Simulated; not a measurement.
## Geometry relaxation, with input and output: MoTe₂ (part 1 of 2)

The run: geometry relaxation of MoTe₂ (6 atoms in the cell). Method and program: DFT, PBE, plane waves, PAW, no spin polarisation.

The structure derives from a Materials Project entry.

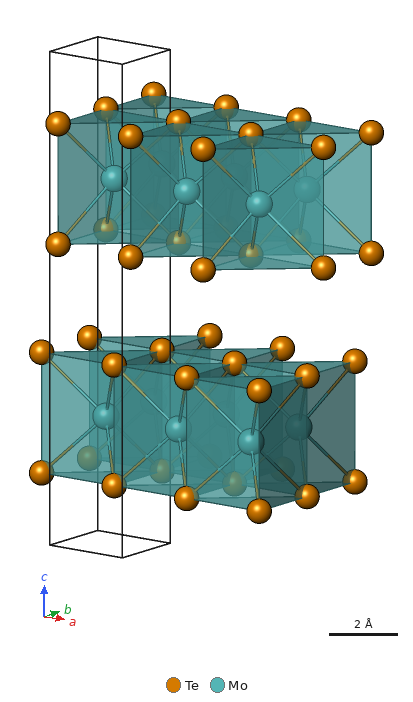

Fig. 1: The starting structure (polyhedral view of the cell of the calculation, repeated 3 × 2 × 1, seen slightly off an axis; polyhedra are completed across the faces of the cell).

The input
```yaml
crystal:
  lattice:
    - [3.56565456, 0.0, 0.0]
    - [-1.78282728, 3.08794743, 0.0]
    - [0.0, 0.0, 14.64777841]
  atoms:
    - { symbol: Te, position: [0.33333333, 0.66666667, 0.62782269] }
    - { symbol: Te, position: [0.66666667, 0.33333333, 0.12782269] }
    - { symbol: Te, position: [0.66666667, 0.33333333, 0.37217731] }
    - { symbol: Te, position: [0.33333333, 0.66666667, 0.87217731] }
    - { symbol: Mo, position: [0.33333333, 0.66666667, 0.25] }
    - { symbol: Mo, position: [0.66666667, 0.33333333, 0.75] }
basis:
  ecutwfc: 420
kpoints:
  mp_grid: { grid: [12, 12, 2] }
hamiltonian:
  xc: pbe
scf:
  occupations: { method: gaussian, width: 0.02 }
output:
  forces: true
  stress: true
  eigenvalues: true
  write_density: true
  write_potential: true
  elf: true
  volumetric_format: npy
relax:
  adjacent_minimum: "off"
  f_tol: 0.005
  max_steps: 80
  cell: { stress_tol: 0.05 }
```

Machine: 4 threads of Intel Xeon @ 2.70GHz, 189 GiB of memory available, shared host.

Run as:
```bash
dft run input.yaml --threads 4 --pin off --max-ram 8192MiB --backend cpu --events-out ev --progress --plain --runs-dir out
```

Log
```
Engine: dft, x86_64-unknown-linux-gnu
Pseudopotentials: kind: paw
Pseudopotential: Te, paw, valence charge 16, recommended cutoff 420 eV (normal), Te.paw
Pseudopotential: Mo, paw, valence charge 14, recommended cutoff 420 eV (normal), Mo.paw
Functional definition: PBE
  parameter kappa = 0.804
  parameter beta = 0.06672455060314922
  exchange = pbe_x(kappa = kappa, mu = beta*pi^2/3)
  correlation = pbe_c(beta = beta)
Crystal: 6 atoms, lattice volume = 161.280 Å³
Basis set: ecut = 420 eV, 3151 PW (Γ), exchange–correlation on 48×48×200 points (8 copies of the dense FFT grid, shifted against one another)
Bands: 56, of which v1, the nominal top of the filled ones, is band 46 counted from 1 (45 counted from 0)
Symmetry: 24 space group operations
Space group: P63/mmc (ITA 194), of the structure as read, at distance tolerance 5.4e-5 Å
k-points: 38 of 288
Non-local potential: Te, projectors of the file, l = 0: 2, l = 1: 2, l = 2: 2, l = 3: 2
Non-local potential: Mo, projectors of the file, l = 0: 3, l = 1: 2, l = 2: 2, l = 3: 1
PAW form: soft (Blöchl's): semilocal exchange-correlation on the pseudo side does not see the compensation charge
PAW one-centre angular grid: Te, 590 points (default); XC on 64 Gauss nodes
PAW one-centre angular grid: Mo, 590 points (default); XC on 64 Gauss nodes
Initial density: superposition of atomic densities (neutral atoms: chi_scale 0, normalization atom), corrected by the library's trained network
Initial wavefunctions: pseudopotential atomic-orbital guess
Functional: x = pbe(κ = 0.804, μ = 0.2195149727645171), c = pbe(β = 0.06672455060314922)
SCF iter   1: F=—  HF=-37833.457500 eV  |F-HF|=—  |Δ(HF+E_count)|=         —  Δρ=4.17e-3  dr2=1.05e-2  ethr=1.77e-3  ⟨swp⟩=7.7  Hψ=8301  notcnv=0  defer=1
preconditioner: auto → Resta (q_TF=auto, 2.485 Å⁻¹)  ε∞=6.7  [insulator: Δε(μ)=0.945 eV  Ē_g=7.325 eV  σ=0.020 eV  W_gap=1.00  n_scr=52 (ndim 8)  ℏωp=17.5 eV  f_vac=0.060  D(μ)=0.00/eV (n_scr^D=0)  ε∞_Penn≈6.7]
SCF iter   2: F=—  HF=-37833.465373 eV  |F-HF|=—  |Δ(HF+E_count)|=   7.87e-3  Δρ=2.42e-3  dr2=3.36e-3  ethr=1.15e-5  ⟨swp⟩=2.0  Hψ=3424  notcnv=0  defer=110
SCF iter   3: F=—  HF=-37833.469191 eV  |F-HF|=—  |Δ(HF+E_count)|=   3.82e-3  Δρ=1.00e-3  dr2=2.80e-3  ethr=3.65e-6  ⟨swp⟩=2.0  Hψ=2927  notcnv=0  defer=110
SCF iter   4: F=—  HF=-37833.469339 eV  |F-HF|=—  |Δ(HF+E_count)|=   1.48e-4  Δρ=1.30e-4  dr2=2.94e-5  ethr=3.05e-6  ⟨swp⟩=2.0  Hψ=2490  notcnv=0  defer=110
SCF iter   5: F=—  HF=-37833.469391 eV  |F-HF|=—  |Δ(HF+E_count)|=   5.21e-5  Δρ=4.86e-5  dr2=5.48e-6  ethr=3.20e-8  ⟨swp⟩=2.0  Hψ=2701  notcnv=0  defer=110
SCF iter   6: F=—  HF=-37833.469400 eV  |F-HF|=—  |Δ(HF+E_count)|=   8.98e-6  Δρ=1.31e-5  dr2=5.73e-7  ethr=5.95e-9  ⟨swp⟩=2.0  Hψ=2694  notcnv=0  defer=110
SCF iter   7: F=-37833.469400 eV  HF=-37833.469400 eV  |F-HF|=6.47e-9  |Δ(HF+E_count)|=   3.57e-7  Δρ=4.44e-6  dr2=5.70e-8  ethr=1.09e-10  ⟨swp⟩=15.2  Hψ=14790  notcnv=0
SCF 1 converged in 7 iterations: F = -37833.469400 eV  dr2 = 5.70e-8
  greatest PAW one-centre occupation: 0.998 electrons in one spin orbital (limit 2), on the Mo atom at site 5 (counted from 0), in its partial waves of l = 0
relax step   1: F+E_penalty+E_count = -37833.46940012 eV  Δ(F+E_penalty+E_count) = +0.000e0 eV  max|allowed force component| = 1.877e-1 eV/Å  Δτ_max = 0.0000 Å  P = +0.750 GPa  Ω = 161.280 Å³  (7 SCF iters, dr2 threshold 1.00e-7 eV, accepted)
Crystal: 6 atoms, lattice volume = 160.276 Å³
Basis set: ecut = 420 eV, 3103 PW (Γ), exchange–correlation on 48×48×200 points (8 copies of the dense FFT grid, shifted against one another)
Initial density: handed on by an earlier stage of this run
Initial wavefunctions: those handed on with the density
iter 1 solved again at ethr=3.02e-5 eV; its pass at ethr=3.10e-3 eV (dr2=2.78e-2 eV) is discarded
SCF iter   1: F=—  HF=-37833.425294 eV  |F-HF|=—  |Δ(HF+E_count)|=         —  Δρ=3.53e-3  dr2=2.78e-2  ethr=3.02e-5  ⟨swp⟩=2.9  Hψ=10202  notcnv=0
preconditioner: auto → Resta (q_TF=auto, 2.487 Å⁻¹)  ε∞=6.9  [insulator: Δε(μ)=0.796 eV  Ē_g=7.244 eV  σ=0.020 eV  W_gap=1.00  n_scr=52 (ndim 8)  ℏωp=17.6 eV  f_vac=0.046  D(μ)=0.00/eV (n_scr^D=0)  ε∞_Penn≈6.9]
SCF iter   2: F=—  HF=-37833.422134 eV  |F-HF|=—  |Δ(HF+E_count)|=   3.16e-3  Δρ=1.83e-3  dr2=1.09e-2  ethr=3.02e-5  ⟨swp⟩=2.5  Hψ=2856  notcnv=0
SCF iter   3: F=—  HF=-37833.421138 eV  |F-HF|=—  |Δ(HF+E_count)|=   9.97e-4  Δρ=1.12e-3  dr2=2.06e-3  ethr=1.18e-5  ⟨swp⟩=2.1  Hψ=2552  notcnv=0
SCF iter   4: F=—  HF=-37833.420825 eV  |F-HF|=—  |Δ(HF+E_count)|=   3.12e-4  Δρ=3.56e-4  dr2=2.41e-4  ethr=2.24e-6  ⟨swp⟩=2.0  Hψ=2513  notcnv=0
SCF iter   5: F=—  HF=-37833.420866 eV  |F-HF|=—  |Δ(HF+E_count)|=   4.08e-5  Δρ=6.29e-5  dr2=9.89e-6  ethr=2.62e-7  ⟨swp⟩=2.0  Hψ=2644  notcnv=0
SCF iter   6: F=—  HF=-37833.420867 eV  |F-HF|=—  |Δ(HF+E_count)|=   6.24e-7  Δρ=1.23e-5  dr2=6.47e-7  ethr=1.08e-8  ⟨swp⟩=2.0  Hψ=2792  notcnv=0
SCF iter   7: F=-37833.420867 eV  HF=-37833.420867 eV  |F-HF|=1.50e-9  |Δ(HF+E_count)|=   1.78e-7  Δρ=3.38e-6  dr2=3.99e-8  ethr=6.52e-10  ⟨swp⟩=11.2  Hψ=14476  notcnv=0
SCF 2 converged in 7 iterations: F = -37833.420867 eV  dr2 = 3.99e-8
relax step   2: F+E_penalty+E_count = -37833.42086712 eV  Δ(F+E_penalty+E_count) = +4.853e-2 eV  max|allowed force component| = 5.522e-1 eV/Å  Δτ_max = 0.0456 Å  P = -1.412 GPa  Ω = 160.276 Å³  energy of the carried Pulay correction = +1.814e-4 eV  (7 SCF iters, dr2 threshold 6.00e-7 eV, rejected (line search))
Crystal: 6 atoms, lattice volume = 162.006 Å³
iter 1 solved again at ethr=2.24e-5 eV; its pass at ethr=3.10e-3 eV (dr2=2.06e-2 eV) is discarded
SCF iter   1: F=—  HF=-37833.480966 eV  |F-HF|=—  |Δ(HF+E_count)|=         —  Δρ=3.05e-3  dr2=2.08e-2  ethr=2.24e-5  ⟨swp⟩=3.0  Hψ=10337  notcnv=0
preconditioner: auto → Resta (q_TF=auto, 2.483 Å⁻¹)  ε∞=6.8  [insulator: Δε(μ)=0.947 eV  Ē_g=7.280 eV  σ=0.020 eV  W_gap=1.00  n_scr=52 (ndim 8)  ℏωp=17.5 eV  f_vac=0.065  D(μ)=0.00/eV (n_scr^D=0)  ε∞_Penn≈6.8]
SCF iter   2: F=—  HF=-37833.478360 eV  |F-HF|=—  |Δ(HF+E_count)|=   2.61e-3  Δρ=1.55e-3  dr2=7.47e-3  ethr=2.24e-5  ⟨swp⟩=2.1  Hψ=2841  notcnv=0
SCF iter   3: F=—  HF=-37833.477633 eV  |F-HF|=—  |Δ(HF+E_count)|=   7.28e-4  Δρ=9.45e-4  dr2=1.43e-3  ethr=8.12e-6  ⟨swp⟩=2.0  Hψ=2526  notcnv=0
SCF iter   4: F=—  HF=-37833.477405 eV  |F-HF|=—  |Δ(HF+E_count)|=   2.27e-4  Δρ=3.02e-4  dr2=1.73e-4  ethr=1.55e-6  ⟨swp⟩=1.9  Hψ=2430  notcnv=0
SCF iter   5: F=—  HF=-37833.477380 eV  |F-HF|=—  |Δ(HF+E_count)|=   2.55e-5  Δρ=5.33e-5  dr2=7.47e-6  ethr=1.88e-7  ⟨swp⟩=2.0  Hψ=2646  notcnv=0
SCF iter   6: F=—  HF=-37833.477417 eV  |F-HF|=—  |Δ(HF+E_count)|=   3.76e-5  Δρ=1.07e-5  dr2=6.26e-7  ethr=8.12e-9  ⟨swp⟩=2.0  Hψ=2804  notcnv=0
SCF iter   7: F=—  HF=-37833.477417 eV  |F-HF|=—  |Δ(HF+E_count)|=   1.46e-7  Δρ=3.20e-6  dr2=3.94e-8  ethr=6.81e-10  ⟨swp⟩=2.0  Hψ=2664  notcnv=0
SCF iter   8: F=—  HF=-37833.477417 eV  |F-HF|=—  |Δ(HF+E_count)|=   1.63e-8  Δρ=7.90e-7  dr2=1.69e-9  ethr=4.28e-11  ⟨swp⟩=2.0  Hψ=2755  notcnv=0
SCF iter   9: F=—  HF=-37833.477417 eV  |F-HF|=—  |Δ(HF+E_count)|=   1.43e-9  Δρ=2.13e-7  dr2=8.64e-11  ethr=1.83e-12  ⟨swp⟩=2.0  Hψ=2812  notcnv=0
SCF iter  10: F=-37833.477417 eV  HF=-37833.477417 eV  |F-HF|=1.46e-11  |Δ(HF+E_count)|=  8.73e-11  Δρ=6.99e-8  dr2=1.02e-11  ethr=1.00e-12  ⟨swp⟩=6.5  Hψ=8932  notcnv=0
SCF 3 converged in 10 iterations: F = -37833.477417 eV  dr2 = 1.02e-11
relax step   3: F+E_penalty+E_count = -37833.47741748 eV  Δ(F+E_penalty+E_count) = -8.017e-3 eV  max|allowed force component| = 6.760e-3 eV/Å  Δτ_max = 0.0038 Å  P = +0.033 GPa  Ω = 162.006 Å³  energy of the carried Pulay correction = -1.304e-4 eV  (10 SCF iters, accepted)
Crystal: 6 atoms, lattice volume = 163.495 Å³
iter 1 solved again at ethr=2.84e-6 eV; its pass at ethr=3.10e-3 eV (dr2=2.61e-3 eV) is discarded
SCF iter   1: F=—  HF=-37833.480562 eV  |F-HF|=—  |Δ(HF+E_count)|=         —  Δρ=1.16e-3  dr2=2.98e-3  ethr=2.84e-6  ⟨swp⟩=2.7  Hψ=11162  notcnv=0
preconditioner: auto → Resta (q_TF=auto, 2.479 Å⁻¹)  ε∞=6.7  [insulator: Δε(μ)=0.966 eV  Ē_g=7.283 eV  σ=0.020 eV  W_gap=1.00  n_scr=52 (ndim 8)  ℏωp=17.4 eV  f_vac=0.080  D(μ)=0.00/eV (n_scr^D=0)  ε∞_Penn≈6.7]
SCF iter   2: F=—  HF=-37833.480225 eV  |F-HF|=—  |Δ(HF+E_count)|=   3.36e-4  Δρ=6.35e-4  dr2=8.69e-4  ethr=2.84e-6  ⟨swp⟩=2.1  Hψ=2491  notcnv=0
SCF iter   3: F=—  HF=-37833.480153 eV  |F-HF|=—  |Δ(HF+E_count)|=   7.20e-5  Δρ=3.75e-4  dr2=2.19e-4  ethr=9.45e-7  ⟨swp⟩=2.0  Hψ=2256  notcnv=0
SCF iter   4: F=—  HF=-37833.480143 eV  |F-HF|=—  |Δ(HF+E_count)|=   1.05e-5  Δρ=1.72e-4  dr2=4.86e-5  ethr=2.38e-7  ⟨swp⟩=1.0  Hψ=2129  notcnv=0
SCF iter   5: F=—  HF=-37833.480142 eV  |F-HF|=—  |Δ(HF+E_count)|=   7.57e-7  Δρ=3.84e-5  dr2=3.21e-6  ethr=5.28e-8  ⟨swp⟩=2.6  Hψ=3589  notcnv=0
SCF iter   6: F=—  HF=-37833.480144 eV  |F-HF|=—  |Δ(HF+E_count)|=   1.76e-6  Δρ=7.10e-6  dr2=2.14e-7  ethr=3.49e-9  ⟨swp⟩=2.0  Hψ=2691  notcnv=0
SCF iter   7: F=-37833.480144 eV  HF=-37833.480144 eV  |F-HF|=1.14e-8  |Δ(HF+E_count)|=   2.21e-7  Δρ=1.56e-6  dr2=7.50e-9  ethr=2.25e-10  ⟨swp⟩=10.8  Hψ=13830  notcnv=0
SCF 4 converged in 7 iterations: F = -37833.480144 eV  dr2 = 7.50e-9
relax step   4: F+E_penalty+E_count = -37833.48014385 eV  Δ(F+E_penalty+E_count) = -2.726e-3 eV  max|allowed force component| = 1.904e-2 eV/Å  Δτ_max = 0.0170 Å  P = -0.001 GPa  Ω = 163.495 Å³  energy of the carried Pulay correction = -3.960e-4 eV  (7 SCF iters, dr2 threshold 2.07e-7 eV, accepted)
Crystal: 6 atoms, lattice volume = 166.163 Å³
Basis set: ecut = 420 eV, 3201 PW (Γ), exchange–correlation on 48×48×200 points (8 copies of the dense FFT grid, shifted against one another)
iter 1 solved again at ethr=9.96e-6 eV; its pass at ethr=3.10e-3 eV (dr2=9.17e-3 eV) is discarded
SCF iter   1: F=—  HF=-37833.483276 eV  |F-HF|=—  |Δ(HF+E_count)|=         —  Δρ=2.03e-3  dr2=9.18e-3  ethr=9.96e-6  ⟨swp⟩=2.9  Hψ=11259  notcnv=0
preconditioner: auto → Resta (q_TF=auto, 2.472 Å⁻¹)  ε∞=6.6  [insulator: Δε(μ)=1.001 eV  Ē_g=7.274 eV  σ=0.020 eV  W_gap=1.00  n_scr=52 (ndim 8)  ℏωp=17.3 eV  f_vac=0.107  D(μ)=0.00/eV (n_scr^D=0)  ε∞_Penn≈6.6]
SCF iter   2: F=—  HF=-37833.482225 eV  |F-HF|=—  |Δ(HF+E_count)|=   1.05e-3  Δρ=1.09e-3  dr2=2.84e-3  ethr=9.96e-6  ⟨swp⟩=2.0  Hψ=2690  notcnv=0
SCF iter   3: F=—  HF=-37833.481985 eV  |F-HF|=—  |Δ(HF+E_count)|=   2.40e-4  Δρ=6.50e-4  dr2=6.24e-4  ethr=3.09e-6  ⟨swp⟩=2.0  Hψ=2244  notcnv=0
SCF iter   4: F=—  HF=-37833.481963 eV  |F-HF|=—  |Δ(HF+E_count)|=   2.18e-5  Δρ=2.81e-4  dr2=1.30e-4  ethr=6.78e-7  ⟨swp⟩=1.1  Hψ=2131  notcnv=0
SCF iter   5: F=—  HF=-37833.481964 eV  |F-HF|=—  |Δ(HF+E_count)|=   6.41e-7  Δρ=6.07e-5  dr2=8.53e-6  ethr=1.42e-7  ⟨swp⟩=2.5  Hψ=3445  notcnv=0
SCF iter   6: F=—  HF=-37833.481969 eV  |F-HF|=—  |Δ(HF+E_count)|=   5.37e-6  Δρ=1.15e-5  dr2=7.20e-7  ethr=9.27e-9  ⟨swp⟩=2.0  Hψ=2723  notcnv=0
SCF iter   7: F=—  HF=-37833.481970 eV  |F-HF|=—  |Δ(HF+E_count)|=   6.15e-7  Δρ=3.49e-6  dr2=4.96e-8  ethr=7.83e-10  ⟨swp⟩=2.0  Hψ=2768  notcnv=0
SCF iter   8: F=-37833.481970 eV  HF=-37833.481970 eV  |F-HF|=2.71e-9  |Δ(HF+E_count)|=   6.73e-8  Δρ=8.40e-7  dr2=1.37e-9  ethr=2.46e-11  ⟨swp⟩=9.6  Hψ=11784  notcnv=0
SCF 5 converged in 8 iterations: F = -37833.481970 eV  dr2 = 1.37e-9
relax step   5: F+E_penalty+E_count = -37833.48196968 eV  Δ(F+E_penalty+E_count) = -1.826e-3 eV  max|allowed force component| = 2.323e-3 eV/Å  Δτ_max = 0.0304 Å  P = +0.038 GPa  Ω = 166.163 Å³  energy of the carried Pulay correction = -8.659e-4 eV  (8 SCF iters, dr2 threshold 2.26e-8 eV, accepted)
Crystal: 6 atoms, lattice volume = 167.301 Å³
Basis set: ecut = 420 eV, 3237 PW (Γ), exchange–correlation on 48×48×200 points (8 copies of the dense FFT grid, shifted against one another)
iter 1 solved again at ethr=1.32e-6 eV; its pass at ethr=3.10e-3 eV (dr2=1.21e-3 eV) is discarded
SCF iter   1: F=—  HF=-37833.482258 eV  |F-HF|=—  |Δ(HF+E_count)|=         —  Δρ=7.79e-4  dr2=1.28e-3  ethr=1.32e-6  ⟨swp⟩=2.7  Hψ=11042  notcnv=0
preconditioner: auto → Resta (q_TF=auto, 2.469 Å⁻¹)  ε∞=6.6  [insulator: Δε(μ)=1.010 eV  Ē_g=7.274 eV  σ=0.020 eV  W_gap=1.00  n_scr=54 (ndim 8)  ℏωp=17.2 eV  f_vac=0.113  D(μ)=0.00/eV (n_scr^D=0)  ε∞_Penn≈6.6]
SCF iter   2: F=—  HF=-37833.482102 eV  |F-HF|=—  |Δ(HF+E_count)|=   1.56e-4  Δρ=4.17e-4  dr2=4.08e-4  ethr=1.32e-6  ⟨swp⟩=2.1  Hψ=2447  notcnv=0
SCF iter   3: F=—  HF=-37833.482070 eV  |F-HF|=—  |Δ(HF+E_count)|=   3.21e-5  Δρ=2.51e-4  dr2=9.80e-5  ethr=4.44e-7  ⟨swp⟩=2.0  Hψ=2250  notcnv=0
SCF iter   4: F=—  HF=-37833.482089 eV  |F-HF|=—  |Δ(HF+E_count)|=   1.88e-5  Δρ=1.15e-4  dr2=2.24e-5  ethr=1.07e-7  ⟨swp⟩=1.1  Hψ=2132  notcnv=0
SCF iter   5: F=—  HF=-37833.482092 eV  |F-HF|=—  |Δ(HF+E_count)|=   3.22e-6  Δρ=2.57e-5  dr2=1.53e-6  ethr=2.44e-8  ⟨swp⟩=2.4  Hψ=3162  notcnv=0
SCF iter   6: F=—  HF=-37833.482086 eV  |F-HF|=—  |Δ(HF+E_count)|=   5.97e-6  Δρ=4.66e-6  dr2=1.15e-7  ethr=1.67e-9  ⟨swp⟩=2.0  Hψ=2753  notcnv=0
SCF iter   7: F=-37833.482086 eV  HF=-37833.482086 eV  |F-HF|=6.20e-9  |Δ(HF+E_count)|=   1.05e-7  Δρ=1.24e-6  dr2=6.20e-9  ethr=1.79e-11  ⟨swp⟩=7.1  Hψ=12857  notcnv=0
SCF 6 converged in 7 iterations: F = -37833.482086 eV  dr2 = 6.20e-9
relax step   6: F+E_penalty+E_count = -37833.48208649 eV  Δ(F+E_penalty+E_count) = -1.168e-4 eV  max|allowed force component| = 9.045e-4 eV/Å  Δτ_max = 0.0116 Å  P = +0.006 GPa  Ω = 167.301 Å³  energy of the carried Pulay correction = -1.064e-3 eV  (7 SCF iters, dr2 threshold 1.64e-8 eV, accepted)
Crystal: 6 atoms, lattice volume = 167.959 Å³
iter 1 solved again at ethr=5.48e-7 eV; its pass at ethr=3.10e-3 eV (dr2=5.05e-4 eV) is discarded
SCF iter   1: F=—  HF=-37833.482079 eV  |F-HF|=—  |Δ(HF+E_count)|=         —  Δρ=4.71e-4  dr2=4.80e-4  ethr=5.48e-7  ⟨swp⟩=3.0  Hψ=10165  notcnv=0
preconditioner: auto → Resta (q_TF=auto, 2.468 Å⁻¹)  ε∞=6.6  [insulator: Δε(μ)=1.017 eV  Ē_g=7.273 eV  σ=0.020 eV  W_gap=1.00  n_scr=54 (ndim 8)  ℏωp=17.2 eV  f_vac=0.117  D(μ)=0.00/eV (n_scr^D=0)  ε∞_Penn≈6.6]
SCF iter   2: F=—  HF=-37833.482023 eV  |F-HF|=—  |Δ(HF+E_count)|=   5.53e-5  Δρ=2.54e-4  dr2=1.53e-4  ethr=5.21e-7  ⟨swp⟩=2.1  Hψ=2511  notcnv=0
SCF iter   3: F=—  HF=-37833.482009 eV  |F-HF|=—  |Δ(HF+E_count)|=   1.38e-5  Δρ=1.53e-4  dr2=3.67e-5  ethr=1.67e-7  ⟨swp⟩=2.0  Hψ=2324  notcnv=0
SCF iter   4: F=—  HF=-37833.482037 eV  |F-HF|=—  |Δ(HF+E_count)|=   2.80e-5  Δρ=6.92e-5  dr2=7.68e-6  ethr=3.99e-8  ⟨swp⟩=1.5  Hψ=2178  notcnv=0
SCF iter   5: F=—  HF=-37833.482030 eV  |F-HF|=—  |Δ(HF+E_count)|=   7.47e-6  Δρ=1.56e-5  dr2=5.87e-7  ethr=8.35e-9  ⟨swp⟩=2.7  Hψ=3716  notcnv=0
SCF iter   6: F=—  HF=-37833.482030 eV  |F-HF|=—  |Δ(HF+E_count)|=   2.97e-7  Δρ=2.97e-6  dr2=4.87e-8  ethr=6.38e-10  ⟨swp⟩=2.0  Hψ=2691  notcnv=0
SCF iter   7: F=—  HF=-37833.482030 eV  |F-HF|=—  |Δ(HF+E_count)|=   4.25e-8  Δρ=7.42e-7  dr2=1.36e-9  ethr=5.29e-11  ⟨swp⟩=2.0  Hψ=2780  notcnv=0
SCF iter   8: F=—  HF=-37833.482030 eV  |F-HF|=—  |Δ(HF+E_count)|=   3.04e-9  Δρ=2.26e-7  dr2=1.21e-10  ethr=1.48e-12  ⟨swp⟩=2.2  Hψ=3106  notcnv=0
SCF iter   9: F=-37833.482030 eV  HF=-37833.482030 eV  |F-HF|=7.28e-12  |Δ(HF+E_count)|=  2.47e-10  Δρ=6.32e-8  dr2=8.46e-12  ethr=1.00e-12  ⟨swp⟩=6.8  Hψ=9058  notcnv=0
SCF 7 converged in 9 iterations: F = -37833.482030 eV  dr2 = 8.46e-12
relax step   7: F+E_penalty+E_count = -37833.48203028 eV  Δ(F+E_penalty+E_count) = +5.622e-5 eV  max|allowed force component| = 7.380e-4 eV/Å  Δτ_max = 0.0070 Å  P = +0.006 GPa  Ω = 167.959 Å³  energy of the carried Pulay correction = -1.178e-3 eV  (9 SCF iters, accepted)
Basis set: ecut = 420 eV, 3237 PW (Γ), exchange–correlation on 48×48×216 points (8 copies of the dense FFT grid, shifted against one another)
Initial wavefunctions: pseudopotential atomic-orbital guess (no wavefunctions were taken with the density)
iter 1 solved again at ethr=1.10e-7 eV; its pass at ethr=3.10e-3 eV (dr2=1.01e-4 eV) is discarded
```

Timing: the PBE cell relaxation behind this (6 atoms in its input) took 59 s of wall time on 4 threads of Intel Xeon at 2.7 GHz. The machine was shared with other jobs. The program was a development build.
